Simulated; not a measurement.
# LiCu₆OF₁₁: what the fields show

The calculation's input:

```
crystal:
  lattice:
    - [4.7617825786, 0.0, 0.0]
    - [0.16399199, 5.393443339, 0.0]
    - [0.1640010244, 0.7418294193, 8.7386868477]
  atoms:
    - { symbol: Li, position: [0.018183, 0.349155, 0.144736] }
    - { symbol: Cu, position: [0.989593, 0.954719, 0.981726], spin: 1.0 }
    - { symbol: Cu, position: [0.552012, 0.459309, 0.938481], spin: 1.0 }
    - { symbol: Cu, position: [0.985864, 0.34855, 0.667736], spin: 1.0 }
    - { symbol: Cu, position: [0.504739, 0.830663, 0.666762], spin: 1.0 }
    - { symbol: Cu, position: [0.493484, 0.200753, 0.344503], spin: 1.0 }
    - { symbol: Cu, position: [0.006564, 0.713472, 0.348843], spin: 1.0 }
    - { symbol: O, position: [0.702471, 0.545951, 0.744451] }
    - { symbol: F, position: [0.187327, 0.27221, 0.944307] }
    - { symbol: F, position: [0.790403, 0.057381, 0.74858] }
    - { symbol: F, position: [0.29983, 0.779314, 0.89818] }
    - { symbol: F, position: [0.284824, 0.133723, 0.591937] }
    - { symbol: F, position: [0.192004, 0.629689, 0.581962] }
    - { symbol: F, position: [0.80512, 0.400563, 0.391239] }
    - { symbol: F, position: [0.68978, 0.90131, 0.428269] }
    - { symbol: F, position: [0.298153, 0.499049, 0.25651] }
    - { symbol: F, position: [0.705411, 0.166002, 0.085145] }
    - { symbol: F, position: [0.188209, 0.016157, 0.265703] }
    - { symbol: F, position: [0.819915, 0.654532, 0.072493] }
magnetization:
  spin_polarized: true
kpoints:
  mp_grid: { grid: [7, 6, 4] }
scf:
  occupations: { method: fermi_dirac, width: 0.05 }
hamiltonian:
  xc: pbe
  pseudopotentials: { kind: paw }
output:
  forces: true
  stress: true
  populations: true
  efg:
    quadrupole_moments_barn: { Li: -0.0401, Cu: -0.22, O: -0.02558 }
    contact_densities: true
  write_density: true
  write_potential: true
  elf: true
  volumetric_format: npy
```

Command:

```sh
dft run input.yaml --threads 2 --pin off --max-ram 5120MiB --backend cpu --events-out ev --progress --plain --runs-dir out
```

Below, planes, directions and counts refer to the conventional cell (a = 4.76 Å, b = 5.40 Å, c = 8.77 Å, α = 85.12°, β = 88.93°, γ = 88.26°).

Space group P1; a structure from a database of computed crystals, not necessarily the ambient phase; the program warned that a starting moment wasn't kept; spin-polarised.

Level of theory: DFT, PBE, plane-wave PAW, default files, scalar-relativistic.

Core electrons are frozen (PAW), and the valence fields are smoothed inside the atomic spheres.

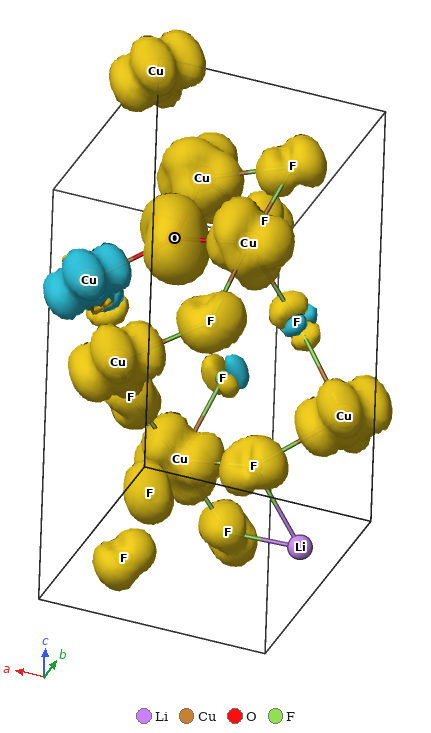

Figure 1. Isosurfaces of the spin density (up minus down) at +0.03 (yellow) and −0.03 e/Å³ (cyan), seen at an oblique angle. Sticks mark near contacts.

Question: Which atoms carry the moments, and with what signs?

Answer: The spin density sits on Cu: +0.6 μB (×5) and −0.3 μB in one cell of 19 atoms, with smaller moments on other sites: O (up to +0.27 μB) and F (up to +0.12 μB): ferrimagnetic (opposed moments on unlike sites) in this solution. The cell of the calculation (19 atoms) carries 4.0 μB of net spin moment.

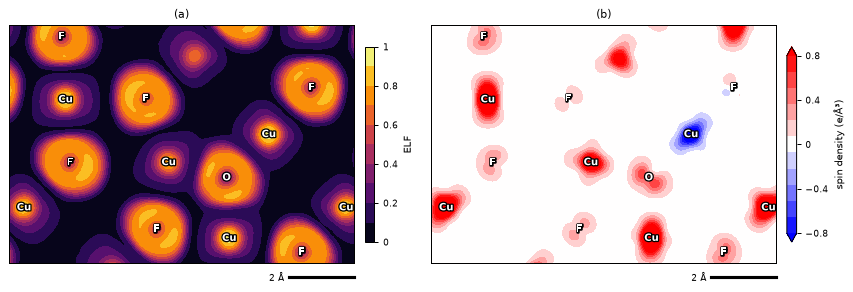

Figure 2. (a) ELF; (b) spin density on the (111) plane of the conventional cell.

Question: Describe what can be read from this map.

Answer: The plane passes through Cu, O and F nuclei.
Atoms just off the plane (Cu, 0.3 Å away) can leave unmarked features too.
Cu–O (1.85 Å): the ELF peaks at about 0.80 in the valence shell of O, 0.6 Å from its nucleus, and is about 0.25 at the midpoint: no localised pair shows between them.
Cu–F (1.94 Å): the ELF peaks at about 0.80 in the valence shell of F, 0.6 Å from its nucleus, and is about 0.15 at the midpoint: no shared electron pair shows on this line.
Cu–F (1.99 Å): the ELF peaks at about 0.80 in the valence shell of F, 0.6 Å from its nucleus, and is about 0.10 at the midpoint; no shared electron pair shows on this line.
The features right at Cu lie inside the PAW spheres, where the map follows smoothed inner orbitals and isn't to be read closely.

Question: Does the calculation make it a metal, or give it a gap?

Answer: It is metallic or semimetallic at this level of theory: no gap opens; semilocal functionals without U, or without the true magnetic order, often close the gap of such compounds.

Timing: the run behind this (19 atoms in its input) took 26 min (wall time) on 2 threads of Intel Xeon at 2.5 GHz (Skylake/Cascade Lake), with a peak memory of 2.9 GiB. The host was shared with other jobs. The program was a development build.
